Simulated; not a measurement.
**AlN (F-43m): F_N, q = −1**

Aim: the structure, spin and electronic states of F_N in AlN (F-43m) with charge −1. The model is a cell of 54 host atoms with 1 N taken out and 1 F put in.

Program: an electronic-structure code. Level of theory: plane-wave PAW DFT, r2SCAN; relaxation and single points of a defect supercell at fixed charge in a uniform background. Results are calculated unless marked as measured.

### Step 1. Set-up

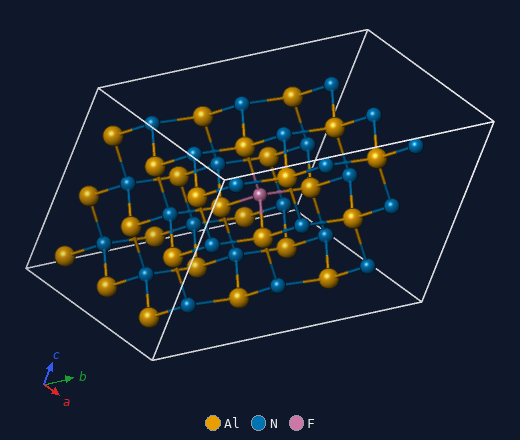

The starting structure, seen slightly off an axis (aluminium orange, nitrogen blue, fluorine pink).

The cell holds 54 atoms: 27 Al, 26 N and 1 F. Cell: a = 9.269 Å, b = 9.269 Å, c = 9.269 Å, α = 60.0°, β = 60.0°, γ = 60.0°. It derives from AlN (space group F-43m). Nearest the centre at fractional (0.417, 0.417, 0.417): F28 at 0.00 Å, Al29 at 1.89 Å, Al45 at 1.89 Å, Al33 at 1.89 Å, Al27 at 1.89 Å, N30 at 3.09 Å, N24 at 3.09 Å, N12 at 3.09 Å. The cell carries charge −1.

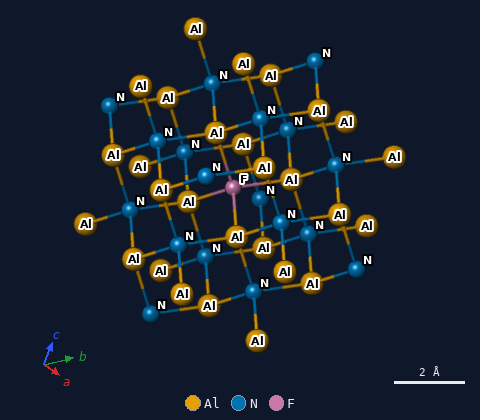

The atoms within 5 Å of the centre.

As a file:

```xyz
54
Lattice="0.0000 6.5542 6.5542 6.5542 0.0000 6.5542 6.5542 6.5542 0.0000" Properties=species:S:1:pos:R:3 pbc="T T T"
Al    0.0000    0.0000    0.0000
N     1.0924    1.0924    1.0924
Al    2.1847    2.1847    0.0000
N     3.2771    3.2771    1.0924
Al    4.3695    4.3695    0.0000
N     5.4618    5.4618    1.0924
Al    2.1847    0.0000    2.1847
N     3.2771    1.0924    3.2771
Al    4.3695    2.1847    2.1847
N     5.4618    3.2771    3.2771
Al    6.5542    4.3695    2.1847
N     7.6466    5.4618    3.2771
Al    4.3695    0.0000    4.3695
N     5.4618    1.0924    5.4618
Al    6.5542    2.1847    4.3695
N     7.6466    3.2771    5.4618
Al    8.7389    4.3695    4.3695
N     9.8313    5.4618    5.4618
Al    0.0000    2.1847    2.1847
N     1.0924    3.2771    3.2771
Al    2.1847    4.3695    2.1847
N     3.2771    5.4618    3.2771
Al    4.3695    6.5542    2.1847
N     5.4618    7.6466    3.2771
Al    2.1847    2.1847    4.3695
N     3.2771    3.2771    5.4618
Al    4.3695    4.3695    4.3695
F     5.4618    5.4618    5.4618
Al    6.5542    6.5542    4.3695
N     7.6466    7.6466    5.4618
Al    4.3695    2.1847    6.5542
N     5.4618    3.2771    7.6466
Al    6.5542    4.3695    6.5542
N     7.6466    5.4618    7.6466
Al    8.7389    6.5542    6.5542
N     9.8313    7.6466    7.6466
Al    0.0000    4.3695    4.3695
N     1.0924    5.4618    5.4618
Al    2.1847    6.5542    4.3695
N     3.2771    7.6466    5.4618
Al    4.3695    8.7389    4.3695
N     5.4618    9.8313    5.4618
Al    2.1847    4.3695    6.5542
N     3.2771    5.4618    7.6466
Al    4.3695    6.5542    6.5542
N     5.4618    7.6466    7.6466
Al    6.5542    8.7389    6.5542
N     7.6466    9.8313    7.6466
Al    4.3695    4.3695    8.7389
N     5.4618    5.4618    9.8313
Al    6.5542    6.5542    8.7389
N     7.6466    7.6466    9.8313
Al    8.7389    8.7389    8.7389
N     9.8313    9.8313    9.8313
```

Screening for the image-charge correction: ε∞ = 4.64, ε0 = 8.51, computed on the host (DFPT, PBEsol, on the r2SCAN cell), and a cell off the functional's own equilibrium shifts the ionic part.

The cell's shortest repeat is 9.3 Å.

Spin is on, and the cell's moment is fixed at 1 μB.

### Step 2. Geometry, r2SCAN

Each atom starts 0.05 Å or so off its site in a random direction: a symmetric start keeps its symmetry, and would miss off-centre moves and Jahn–Teller distortions. Forces are taken at one point at (¼, ¼, ¼). The cell holds 1 electron more than the neutral one, with a uniform background that keeps it neutral on the whole. The electron count is odd, so at least one spin is unpaired; this run locks the moment at 1 μB.

Input file qm1_M1.relax/input.yaml:

```yaml
crystal:
  lattice:
    - [0.0, 6.55418986, 6.55418986]
    - [6.55418986, 0.0, 6.55418986]
    - [6.55418986, 6.55418986, 0.0]
  atoms:
    - { symbol: Al, position: [0.0, 0.0, 0.0] }
    - { symbol: "N", position: [0.08333333, 0.08333333, 0.08333333] }
    - { symbol: Al, position: [0.0, 0.0, 0.33333333] }
    - { symbol: "N", position: [0.08333333, 0.08333333, 0.41666667] }
    - { symbol: Al, position: [0.0, 0.0, 0.66666667] }
    - { symbol: "N", position: [0.08333333, 0.08333333, 0.75] }
    - { symbol: Al, position: [0.0, 0.33333333, 0.0] }
    - { symbol: "N", position: [0.08333333, 0.41666667, 0.08333333] }
    - { symbol: Al, position: [0.0, 0.33333333, 0.33333333] }
    - { symbol: "N", position: [0.08333333, 0.41666667, 0.41666667] }
    - { symbol: Al, position: [0.0, 0.33333333, 0.66666667] }
    - { symbol: "N", position: [0.08333333, 0.41666667, 0.75] }
    - { symbol: Al, position: [0.0, 0.66666667, 0.0] }
    - { symbol: "N", position: [0.08333333, 0.75, 0.08333333] }
    - { symbol: Al, position: [0.0, 0.66666667, 0.33333333] }
    - { symbol: "N", position: [0.08333333, 0.75, 0.41666667] }
    - { symbol: Al, position: [0.0, 0.66666667, 0.66666667] }
    - { symbol: "N", position: [0.08333333, 0.75, 0.75] }
    - { symbol: Al, position: [0.33333333, 0.0, 0.0] }
    - { symbol: "N", position: [0.41666667, 0.08333333, 0.08333333] }
    - { symbol: Al, position: [0.33333333, 0.0, 0.33333333] }
    - { symbol: "N", position: [0.41666667, 0.08333333, 0.41666667] }
    - { symbol: Al, position: [0.33333333, 0.0, 0.66666667] }
    - { symbol: "N", position: [0.41666667, 0.08333333, 0.75] }
    - { symbol: Al, position: [0.33333333, 0.33333333, 0.0] }
    - { symbol: "N", position: [0.41666667, 0.41666667, 0.08333333] }
    - { symbol: Al, position: [0.33333333, 0.33333333, 0.33333333] }
    - { symbol: F, position: [0.41666667, 0.41666667, 0.41666667] }
    - { symbol: Al, position: [0.33333333, 0.33333333, 0.66666667] }
    - { symbol: "N", position: [0.41666667, 0.41666667, 0.75] }
    - { symbol: Al, position: [0.33333333, 0.66666667, 0.0] }
    - { symbol: "N", position: [0.41666667, 0.75, 0.08333333] }
    - { symbol: Al, position: [0.33333333, 0.66666667, 0.33333333] }
    - { symbol: "N", position: [0.41666667, 0.75, 0.41666667] }
    - { symbol: Al, position: [0.33333333, 0.66666667, 0.66666667] }
    - { symbol: "N", position: [0.41666667, 0.75, 0.75] }
    - { symbol: Al, position: [0.66666667, 0.0, 0.0] }
    - { symbol: "N", position: [0.75, 0.08333333, 0.08333333] }
    - { symbol: Al, position: [0.66666667, 0.0, 0.33333333] }
    - { symbol: "N", position: [0.75, 0.08333333, 0.41666667] }
    - { symbol: Al, position: [0.66666667, 0.0, 0.66666667] }
    - { symbol: "N", position: [0.75, 0.08333333, 0.75] }
    - { symbol: Al, position: [0.66666667, 0.33333333, 0.0] }
    - { symbol: "N", position: [0.75, 0.41666667, 0.08333333] }
    - { symbol: Al, position: [0.66666667, 0.33333333, 0.33333333] }
    - { symbol: "N", position: [0.75, 0.41666667, 0.41666667] }
    - { symbol: Al, position: [0.66666667, 0.33333333, 0.66666667] }
    - { symbol: "N", position: [0.75, 0.41666667, 0.75] }
    - { symbol: Al, position: [0.66666667, 0.66666667, 0.0] }
    - { symbol: "N", position: [0.75, 0.75, 0.08333333] }
    - { symbol: Al, position: [0.66666667, 0.66666667, 0.33333333] }
    - { symbol: "N", position: [0.75, 0.75, 0.41666667] }
    - { symbol: Al, position: [0.66666667, 0.66666667, 0.66666667] }
    - { symbol: "N", position: [0.75, 0.75, 0.75] }
  host:
    repeats: [3, 3, 3]
    atoms:
      - { symbol: Al, position: [0.0, 0.0, 0.0] }
      - { symbol: "N", position: [0.25, 0.25, 0.25] }
total_charge: -1
basis:
  ecutwfc: 500
  xc_grid: 2
hamiltonian:
  xc: r2scan
  pseudopotentials: { kind: paw, paw: { folder: soft_1 } }
kpoints:
  mp_grid: { grid: [1, 1, 1], shift: [0.25, 0.25, 0.25] }
magnetization:
  spin_polarized: true
  initial_magnetization: 1
  spin_locking: { lock_magnetization: hard }
scf:
  occupations: { method: fixed }
  max_iter: 80
output:
  forces: true
  charged_corrections:
    epsilon: 4.64
    static_epsilon: 8.51
    defect_position: [0.416667, 0.416667, 0.416667]
relax:
  f_tol: 0.02
  max_steps: 80
  random_displacement: { amplitude: 0.05, seed: 3288 }
checkpoint:
  write: "../qm1_M1.relax.run"
  compress: false
  write_wavefunctions: true
  write_every: 100000
```

Launch:

```
$ dft run input.yaml --threads 4 --pin off --max-ram 7536MiB --backend cpu --events-out ev --progress --plain --runs-dir out
```

Numbers of over 12 decimals in the logs are rounded to 6 here.

Output:

```text
[... repeated set-up lines and file paths are left out, and long positions are rounded to six places ...]
Warning: This run holds its total moment fixed (magnetization.spin_locking.lock_magnetization: hard) and mixes its density by anderson or broyden (scf.mixing.algorithm, typed or taken by auto). [...]
Engine: dft, aarch64-unknown-linux-gnu
Pseudopotentials: kind: paw
Pseudopotential: Al, paw, valence charge 3, recommended cutoff 500 eV (meta_gga), soft_1/Al.paw
Pseudopotential: N, paw, valence charge 5, recommended cutoff 500 eV (meta_gga), soft_1/N.paw
Pseudopotential: F, paw, valence charge 7, recommended cutoff 500 eV (meta_gga), soft_1/F.paw
Functional definition: r2SCAN
  parameter k0 = 0.174
  parameter k1 = 0.065
  parameter a1 = 4.9479
  exchange = r2scan_x(k0 = k0, k1 = k1, a1 = a1)
  correlation = r2scan_c
Crystal: 54 atoms, lattice volume = 563.102 Å³
Basis set: ecut = 500 eV, 14331 PW (Γ), exchange–correlation on 144×144×144 points (8 copies of the dense FFT grid, shifted against one another)
Bands: 164, of which v1, the nominal top of the filled ones, is band 110 counted from 1 (109 counted from 0)
Symmetry: 1 space group operations
k-points: 1
Non-local potential: Al, projectors of the file, l = 0: 2, l = 1: 2, l = 2: 1
Non-local potential: N, projectors of the file, l = 0: 2, l = 1: 2, l = 2: 1
Non-local potential: F, projectors of the file, l = 0: 2, l = 1: 2, l = 2: 1
PAW form: soft (Blöchl's): semilocal exchange-correlation on the pseudo side does not see the compensation charge
PAW frozen core: Al, regenerated for the run's functional (the file was generated under x = pbe(κ = 0.804, μ = 0.219515), c = pbe(β = 0.066725))
PAW frozen core: N, regenerated for the run's functional (the file was generated under x = pbe(κ = 0.804, μ = 0.219515), c = pbe(β = 0.066725))
PAW frozen core: F, regenerated for the run's functional (the file was generated under x = pbe(κ = 0.804, μ = 0.219515), c = pbe(β = 0.066725))
PAW one-centre angular grid: Al, 302 points (default); XC on 160 Gauss nodes
PAW one-centre angular grid: N, 302 points (default); XC on 160 Gauss nodes
PAW one-centre angular grid: F, 302 points (default); XC on 160 Gauss nodes
Initial density: superposition of atomic densities (chi_scale 0.1, normalization cell, long waves kept (reshape's long-wave potential 0.46 eV rms))
Starting moments: Σ|m| = 1 μB on 54 of 54 sites
Initial wavefunctions: pseudopotential atomic-orbital guess
Functional: x = r2scan, c = r2scan; τ floored in thin density (d = 2e-4 eV/Å³)
SCF iter   1: F=—  HF=-25513.838503 eV  |F-HF|=—  |Δ(HF+E_count)|=         —  Δρ=7.83e-2 (↑7.72e-2 ↓7.83e-2)  dr2=1.89e2  dr2_τ=3.94e0  dr2_m=1.20e-2  M=1.000 μB ∫|m|=1.001 μB  β_m=1.20  ethr=3.10e-3  ⟨swp⟩=5.0  Hψ=1084  notcnv=0  defer=104
preconditioner: auto → Resta (q_TF=auto, 2.331 Å⁻¹)  ε∞=3.3  [insulator: Δε(μ)=0.144 eV  Ē_g=15.327 eV  n_scr=112 (ndim 8)  ℏωp=23.2 eV  f_vac=0.000  ε∞_Penn≈3.3]
spin=Collinear: Resta preconditioning applied to the charge; magnetization (m = ρ↑ − ρ↓) channel mixes plain (no charge-response kernel on spin).
SCF iter   2: F=—  HF=-25476.951235 eV  |F-HF|=—  |Δ(HF+E_count)|=    3.69e1  Δρ=3.50e-2 (↑3.50e-2 ↓3.50e-2)  dr2=4.27e1  dr2_τ=3.65e-1  dr2_m=2.64e-3  M=1.000 μB ∫|m|=1.140 μB  β_m=1.20  ethr=3.10e-3  ⟨swp⟩=3.5  Hψ=755  notcnv=0  defer=104  κ⁻¹=1.0e0(r=1)
SCF iter   3: F=—  HF=-25470.493690 eV  |F-HF|=—  |Δ(HF+E_count)|=    6.46e0  Δρ=1.93e-2 (↑1.93e-2 ↓1.93e-2)  dr2=6.40e0  dr2_τ=7.19e-2  dr2_m=1.47e-3  M=1.000 μB ∫|m|=1.188 μB  β_m=1.20  ethr=3.10e-3  ⟨swp⟩=3.0  Hψ=594  notcnv=0  defer=103  κ⁻¹=7.0e-2(r=2)
SCF iter   4: F=—  HF=-25470.611958 eV  |F-HF|=—  |Δ(HF+E_count)|=   1.18e-1  Δρ=1.26e-2 (↑1.26e-2 ↓1.25e-2)  dr2=1.92e0  dr2_τ=2.67e-2  dr2_m=1.78e-3  M=1.000 μB ∫|m|=1.175 μB  β_m=1.20  ethr=2.92e-3  ⟨swp⟩=2.0  Hψ=356  notcnv=0  defer=104  κ⁻¹=5.5e-3(r=3)
SCF iter   5: F=—  HF=-25470.718649 eV  |F-HF|=—  |Δ(HF+E_count)|=   1.07e-1  Δρ=3.35e-3 (↑3.35e-3 ↓3.25e-3)  dr2=2.56e-1  dr2_τ=2.15e-3  dr2_m=1.27e-3  M=1.000 μB ∫|m|=1.235 μB  β_m=1.20  ethr=8.78e-4  ⟨swp⟩=3.0  Hψ=466  notcnv=0  defer=105  κ⁻¹=5.4e-4(r=4)
SCF iter   6: F=—  HF=-25470.746744 eV  |F-HF|=—  |Δ(HF+E_count)|=   2.81e-2  Δρ=1.48e-3 (↑1.48e-3 ↓1.42e-3)  dr2=7.95e-2  dr2_τ=2.82e-4  dr2_m=4.82e-4  M=1.000 μB ∫|m|=1.326 μB  β_m=1.20  ethr=1.17e-4  ⟨swp⟩=3.0  Hψ=464  notcnv=0  defer=105  κ⁻¹=1.9e-4(r=5)
SCF iter   7: F=—  HF=-25470.758202 eV  |F-HF|=—  |Δ(HF+E_count)|=   1.15e-2  Δρ=6.98e-4 (↑6.33e-4 ↓6.98e-4)  dr2=1.20e-2  dr2_τ=9.07e-5  dr2_m=1.52e-4  M=1.000 μB ∫|m|=1.449 μB  β_m=1.20  ethr=3.63e-5  ⟨swp⟩=4.0  Hψ=468  notcnv=0  defer=105  κ⁻¹=7.0e-5(r=6)
SCF iter   8: F=—  HF=-25470.761279 eV  |F-HF|=—  |Δ(HF+E_count)|=   3.08e-3  Δρ=3.67e-4 (↑3.48e-4 ↓3.67e-4)  dr2=3.45e-3  dr2_τ=1.66e-5  dr2_m=7.20e-5  M=1.000 μB ∫|m|=1.466 μB  β_m=1.20  ethr=5.49e-6  ⟨swp⟩=2.5  Hψ=463  notcnv=0  defer=105  κ⁻¹=1.6e-5(r=7)
SCF iter   9: F=—  HF=-25470.762323 eV  |F-HF|=—  |Δ(HF+E_count)|=   1.04e-3  Δρ=2.20e-4 (↑2.20e-4 ↓2.06e-4)  dr2=1.22e-3  dr2_τ=6.83e-6  dr2_m=1.59e-5  M=1.000 μB ∫|m|=1.448 μB  β_m=1.20  ethr=1.58e-6  ⟨swp⟩=3.0  Hψ=510  notcnv=0  defer=105  κ⁻¹=3.6e-6(r=8)
[...]
relax step  20: F+E_penalty+E_count = -25474.65700545 eV  Δ(F+E_penalty+E_count) = -8.045e-4 eV  max|allowed force component| = 4.585e-2 eV/Å  Δτ_max = 0.0217 Å  (10 SCF iters, accepted)
[...]
relax step  21: F+E_penalty+E_count = -25474.65755710 eV  Δ(F+E_penalty+E_count) = -5.516e-4 eV  max|allowed force component| = 1.342e-2 eV/Å  Δτ_max = 0.0074 Å  (9 SCF iters, accepted)
NSCF: frozen V_eff on 1 k-points
the band table was solved once a step of the walk had ended and its energy, with any forces and stress, was formed, with the checks that follow a solve (1888 applications of the Hamiltonian). They found nothing against the state; [...]
iter 1 solved again at ethr=3.11e-12 eV; its pass at ethr=3.10e-3 eV (dr2=6.80e-9 eV) is discarded
SCF iter   1: F=—  HF=-25474.657557 eV  |F-HF|=—  |Δ(HF+E_count)|=         —  Δρ=7.05e-7 (↑6.93e-7 ↓7.05e-7)  dr2=6.78e-9  dr2_τ=9.22e-11  dr2_m=7.73e-11  M=1.000 μB ∫|m|=1.262 μB  β_m=1.20  ethr=3.11e-12  ⟨swp⟩=1.0  Hψ=914  notcnv=0
SCF iter   2: F=-25474.657557 eV  HF=-25474.657557 eV  |F-HF|=1.35e-9  |Δ(HF+E_count)|=   1.60e-9  Δρ=5.04e-7 (↑5.03e-7 ↓5.04e-7)  dr2=3.58e-9  dr2_τ=4.94e-11  dr2_m=6.63e-12  M=1.000 μB ∫|m|=1.262 μB  ethr=3.09e-12  ⟨swp⟩=2.0  Hψ=555  notcnv=0
SCF 22 converged in 2 iterations: F = -25474.657557 eV  dr2 = 3.58e-9
NSCF: frozen V_eff on 1 k-points
the band table was solved once a step of the walk had ended and its energy, with any forces and stress, was formed, with the checks that follow a solve (1279 applications of the Hamiltonian). They found nothing against the state; [...]
SCF converged after 2 iterations
Stability not checked: this state was not tested for a lower state beside it, because the mixer in use, unlike msr1, does not test its closes by its own steps (another_mixer; see scf.mixing.algorithm and scf.lower_state_search)
Magnetization: 1.0000 μB (110.0000 up, 109.0000 down)
Absolute magnetization: 1.2689 μB (∫|ρ↑−ρ↓|, with the PAW one-centre terms)
Spin contamination: 0.0259 ħ² per cell (⟨S²⟩ above its minimum at these occupations)
Per-site moments (μB) at R_I (Å): [(0.000455211, 0.778565), (0.000547956, 0.773652), (-0.000365963, 0.765681), [... 51 left out ...]
Free energy (F): -25474.657557 eV
Harris-Foulkes:  -25474.657557 eV  (|F-HF|=1.35e-9)
Internal energy: -25474.657557 eV  (E = F + TS)
E sigma→0 (E₀):  -25474.657557 eV
Fermi energy:    10.300438 (↑ 10.300438, ↓ 7.897078) eV
--- Per-component energies (eV) ---
  E_band       = 290.614687
  E_kinetic    = 4358.302470
  E_local      = -6324.860225  (includes V_loc(G=0)·N_el)
  E_nonlocal   = 1232.394314
  E_hartree    = 2399.804553
  E_xc         = -2627.016034
  E_vxc        = -3224.448430  (∫ρ·V_xc dr)
  E_paw        = -16415.466401  (= ΣΔE_a)
  E_vpaw       = -723.605999  (= ΣTr[D̂ρ^β])
  E_aug_tail   = 0.000236  (compensation charges beyond the density's cutoff)
  E_vtau       = 173.223259  (kinetic-family band-sum trace: ∫τ·v_τ [+ j·A + Jᵃ·Aᵃ] dr)
  E_ewald      = -8095.393475
  E_core_change = -2.422995  (= ΣΔE_core)
  E_smearing   = -0.000000  (= −TS)
  E_closure    = -0.000000  (closes the sum)
  E_deformation_potential = -17.163391  (in the stress; not in F)
  Σ components = -25474.657557   (vs F -25474.657557, Δ=0.00e0)
--- Forces (eV/Å), atoms counted from 1 ---
  atom   1  Al     0.00202701     0.00070693    -0.00003992
  atom   2  N      0.00060968     0.00045630    -0.00099048
  [... 9 atoms left out ...]
  atom  12  N     -0.00059930    -0.00179649    -0.00022252
  [... 3 atoms left out ...]
  atom  16  N     -0.00275645     0.00233150    -0.00150642
  [... 10 atoms left out ...]
  atom  27  Al    -0.00212580    -0.00063256    -0.00037613
  atom  28  F     -0.00779696     0.00511354    -0.00213449
  atom  29  Al     0.01312346    -0.00212631     0.00023842
  atom  30  N     -0.00396597    -0.00303168     0.00283661
  [... 2 atoms left out ...]
  atom  33  Al     0.00169814     0.00559216    -0.00042604
  atom  34  N      0.00065504     0.00343774     0.00160347
  [... 10 atoms left out ...]
  atom  45  Al     0.00505745    -0.00480127     0.00678860
  atom  46  N      0.00226859    -0.00037399    -0.00540868
  [... 8 atoms left out ...]
  max |Σ_I F_I| component: 1.56e-2 eV/Å
--- Charged-cell corrections in eV (Makov–Payne, q = -1.000 e, ε = 8.510) ---
  F (periodic)     = -25474.657557  (uncorrected; the corrections below are reported, never added to it)
  E_corr1          = +0.295917  (monopole, q²α_M/2εL)
  F Makov-Payne    = -25474.361640  (F + E_corr1; no measured alignment; for a localised charge, not one spread in a band: unchecked)
  no potential alignment in this run, which stands beside a crystal: run the host's input off dft write-host-input, and read the two finished runs by dft place-levels (neither reads a slab, a wire or a sheet, whose cell leaves a vacuum)
--- Band table (eV) ---
  k-point 0 ↑: bands = ["-19.7543", "-8.8750", "-8.1691", "-7.8135", [... 156 left out ...] "18.3321", "18.4092", "18.6086", "18.8034"]
  k-point 0 ↓: bands = ["-19.7428", "-8.8588", "-8.1501", "-7.7891", [... 156 left out ...] "18.4280", "18.4539", "18.6452", "18.8447"]
--- Relaxed structure (21 steps of the walk, 19 accepted, 0 SCFs on fresh bases) ---
  F+E_penalty+E_count = -25474.65755710 eV   max|allowed force component| = 1.342e-2 eV/Å
  atoms:
    - { symbol: Al, position: [-0.002624, 0.002477, -0.003632] }
    - { symbol: N, position: [0.082309, 0.084801, 0.080163] }
    [... 9 atoms left out ...]
    - { symbol: N, position: [0.075150, 0.422274, 0.750607] }
    [... 3 atoms left out ...]
    - { symbol: N, position: [0.089060, 0.746809, 0.412844] }
    [... 10 atoms left out ...]
    - { symbol: Al, position: [0.329376, 0.336866, 0.342083] }
    - { symbol: F, position: [0.548670, 0.288018, 0.547909] }
    - { symbol: Al, position: [0.321811, 0.326736, 0.679047] }
    - { symbol: N, position: [0.402724, 0.424686, 0.760196] }
    [... 2 atoms left out ...]
    - { symbol: Al, position: [0.347785, 0.655337, 0.327075] }
    - { symbol: N, position: [0.414218, 0.751219, 0.418400] }
    [... 10 atoms left out ...]
    - { symbol: Al, position: [0.676820, 0.345671, 0.318925] }
    - { symbol: N, position: [0.763798, 0.423636, 0.407824] }
    [... 8 atoms left out ...]
```

It took 5.5 min on 4 threads of Arm Neoverse V2, shared host; peak memory 1.8 GiB.

(Part 1 of 2 ends here.)

[Logs are printed without paths, hosts, clocks, repeated set-up lines and the standing remarks that a program may print on its own settings, such as how far it seeks lower states.]

[Hosts, paths, dates, database ids (printed as entryN), source tags and the programs' standing remarks are cut or masked in the printed files.]

[A defect's name tells the site on which it was built; relaxed atoms can leave that site.]

[For some hosts the program warned that the k-mesh of the response run may be too coarse for force constants and the static dielectric constant; such warnings are not shown here.]
